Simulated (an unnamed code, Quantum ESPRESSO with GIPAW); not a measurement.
# From local structure to NMR parameters in La3YF12

The structure was built from a prototype and need not be the compound's stable phase.

The model is La3YF12, made from LaF3: 1 of 4 La replaced by Y at random, relaxed by DFT.

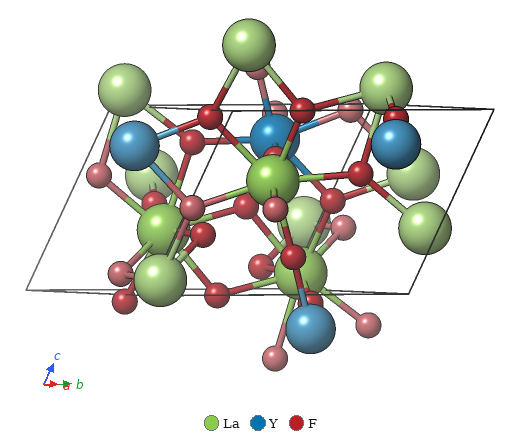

The relaxed model (lanthanum green, yttrium blue, fluorine red). Some periodic images of atoms are drawn too.

| atom | surroundings | further | mean bond (Å) |
| --- | --- | --- | --- |
| La1 | La[8] | nearest cations 5 La, 3 Y | 2.448 |
| La2 | La[7] | nearest cations 5 La, 3 Y | 2.409 |
| La3 | La[8] | nearest cations 6 La, 2 Y | 2.456 |
| Y4 | Y[7] | nearest cations 8 La | 2.266 |
| F5 | F bound to La2 | - | 2.338 |
| F6 | F bound to LaY | - | 2.270 |
| F7 | F bound to La2Y | - | 2.475 |
| F8 | F bound to LaY | - | 2.280 |
| F9 | F bound to La2Y | - | 2.442 |
| F10 | F bound to La3 | - | 2.449 |
| F11 | F bound to La2 | - | 2.369 |
| F12 | F bound to La3 | - | 2.486 |
| F13 | F bound to La2Y | - | 2.476 |
| F14 | F bound to La2Y | - | 2.412 |
| F15 | F bound to LaY | - | 2.247 |
| F16 | F bound to La2 | - | 2.359 |

**Question.** What NMR parameters does DFT with PBE give for these sites (GIPAW shieldings, PAW field gradients)?

σ_iso holds no macroscopic shape term. C_Q is for 139La.

```csv
atom,σ_iso (ppm),C_Q (MHz),η_Q
La1,4537,-54.2,0.29
La2,4533,-30.4,0.67
La3,4547,-51.7,0.86
Y4,2703.3,-,-
F5,-16.4,-,-
F6,78.4,-,-
F7,119.1,-,-
F8,85.8,-,-
F9,91.2,-,-
F10,45.3,-,-
F11,-3.1,-,-
F12,58.7,-,-
F13,130.2,-,-
F14,100.2,-,-
F15,47.7,-,-
F16,-12.3,-,-
```

This is a single arrangement with periodic repeats, not an average over the disorder. Spin-orbit coupling is missing, which matters for the heavy atoms and their light neighbours. Semilocal functionals place the empty d states (for La the 4f) of La and Y too low, which deshields neighbouring O and F too much. The k mesh (2×2×2, shifted) is coarse and was not converged for this cell.

(Drawn from a calculation with the unnamed code and Quantum ESPRESSO with GIPAW.)

Wall times in the study that this comes from, which may hold more runs than are used here (PBE, La3YF12, 16 atoms), on shared hosts:

| program | run | k-mesh | cutoff | hardware | wall time |
| --- | --- | --- | --- | --- | --- |
| unnamed code | SCF and fields at the nuclei | 3×3×3 | 420 eV | 2 threads of Intel Xeon at 2.30GHz | 15 s |

Each time is that of one step. Some steps read the files of earlier runs, which need not all be listed here.

[Logs are printed without paths, hosts, clocks, repeated set-up lines and the standing remarks that a program may print on its own settings, such as how far it seeks lower states.]

[Hosts, paths, dates, database ids (printed as entryN), source tags and the programs' standing remarks are cut or masked in the printed files.]

[Where a shifted k mesh is named, it is that of the shielding runs; field gradients and relaxations by the unnamed code can have run on the unshifted mesh.]

[This study's Quantum ESPRESSO runs used a patched development version (8.0dev).]
